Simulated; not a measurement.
```yaml
crystal:
  lattice:
    - [3.64784, 0.00000, 0.00000]
    - [0.00000, 3.68160, 0.00000]
    - [0.00000, 0.00000, 7.23053]
  atoms:
    - { symbol: Fe, position: [0.50000, 0.50000, 0.25386] }
    - { symbol: Fe, position: [0.50000, 0.50000, 0.74614] }
    - { symbol: Fe, position: [0.00000, 0.50000, 0.50000] }
    - { symbol: Ni, position: [0.00000, 0.50000, 0.00000] }
    - { symbol: Ni, position: [0.50000, 0.00000, 0.50000] }
    - { symbol: Ni, position: [0.50000, 0.00000, 0.00000] }
    - { symbol: Pt, position: [0.00000, 0.00000, 0.24958] }
    - { symbol: Pt, position: [0.00000, 0.00000, 0.75042] }
```

Space group Pmmm; the calculation finds a residual pressure of about 8 GPa at this fixed cell; spin-polarised. Net moment 11.2 μB in the 8-atom cell of the calculation; other magnetic orders weren't tried. The cell comes from a database of computed structures, not from a measurement.

Level of theory: DFT PBE, scalar-relativistic, plane waves, PAW.

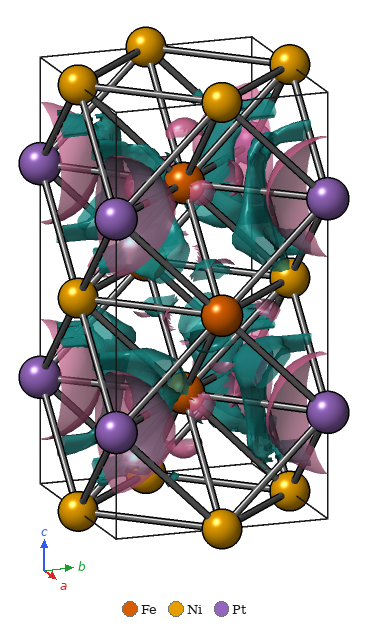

Fe3Ni3Pt2. Deformation density (self-consistent density less superposed neutral spherical atoms): teal surfaces at +0.03 and pink ones at −0.03 e/Å³, in the conventional cell seen slightly off an axis (the regions close to the nuclei are left out). Cores are masked to 0.9 Å (Fe), 0.8 Å (Ni) and 0.9 Å (Pt).

In a PAW calculation such maps are meaningful between the atoms, not at the nuclei.

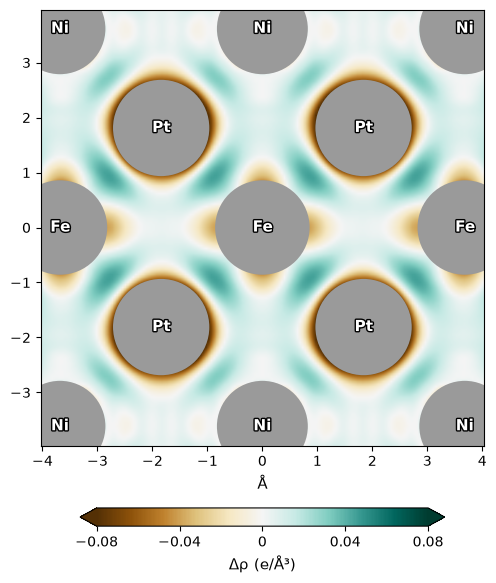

Second picture: a map on the (100) plane of the conventional cell, with grey discs over the atomic cores.

Q: Describe the bonding charge.

A: Fe–Fe (2.55 Å): Δρ is +0.02 e/Å³ at the midpoint (this contact isn't in the plane drawn). Fe–Ni (2.56 Å): Δρ is +0.011 e/Å³ at the midpoint (this contact isn't in the plane drawn). Ni–Pt (2.57 Å): Δρ is +0.03 e/Å³ at the midpoint. Fe–Pt (2.58 Å): Δρ is +0.04 e/Å³ at the midpoint. Over the whole cell, outside the masked cores, the largest gain, 0.04 e/Å³, lies 1.3 Å from an iron nucleus and 1.3 Å from a platinum one, and the largest loss lies at the edge of the masked core of Pt. The rearranged charge, half the integral of |Δρ|, is about 0.15 e an atom. Bader charges: Fe +0.45 to +0.54, Ni 0.00 to +0.09 and Pt −0.85 e. Among metals such charges hang on how the charge between the atoms is shared out.

Cost of the run: 7.9 min on 2 threads of Arm Neoverse N1, with other jobs on the host, peak memory 1.9 GiB.
